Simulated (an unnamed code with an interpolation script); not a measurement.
# Density of states of TlInSe₂: LDA and G₀W₀

TlInSe₂, tetragonal, space group I4/mcm (No. 140), a = 8.064 Å and c = 6.833 Å. LDA levels and G₀W₀ quasiparticle levels, both computed with an electronic-structure code and interpolated to a dense mesh through Wannier functions; each level is drawn as a Gaussian (σ = 0.30 eV), and only the bands next to the gap are shown, the empty ones as far up as the interpolation can be trusted.

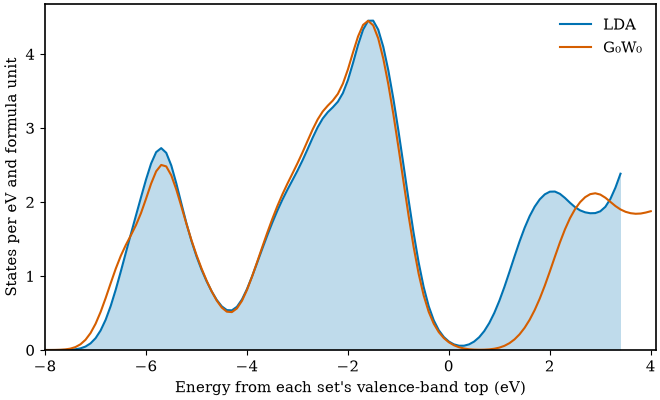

The quasiparticle correction widens the gap from 0.43 to 1.16 eV. The filled bands in the plot are 6.89 eV wide in LDA and 7.07 eV in G₀W₀. Spin–orbit coupling is left out. It splits the 6p states of Tl by over 1 eV, which narrows such gaps, often by several tenths of an eV. Basis and mesh are finite, so the G₀W₀ gap isn't fully converged. It also depends on the LDA levels that it starts from.

Measured cost of this study's runs, whether or not they are used above (LDA, TlInSe2, 8 atoms, k-mesh 4×4×4, cutoff 420 eV), all on 1 × NVIDIA H100 80GB HBM3 (shared by up to 6 runs) with 2 threads of AMD EPYC 7R13 (Zen 3), shared host:

| run | empty bands | screening cutoff | frequencies | wall time |
| --- | --- | --- | --- | --- |
| SCF and Wannier overlaps | – | – | – | 57 s |
| G0W0 | 747 | 130 eV | contour deformation | 2.1 min |
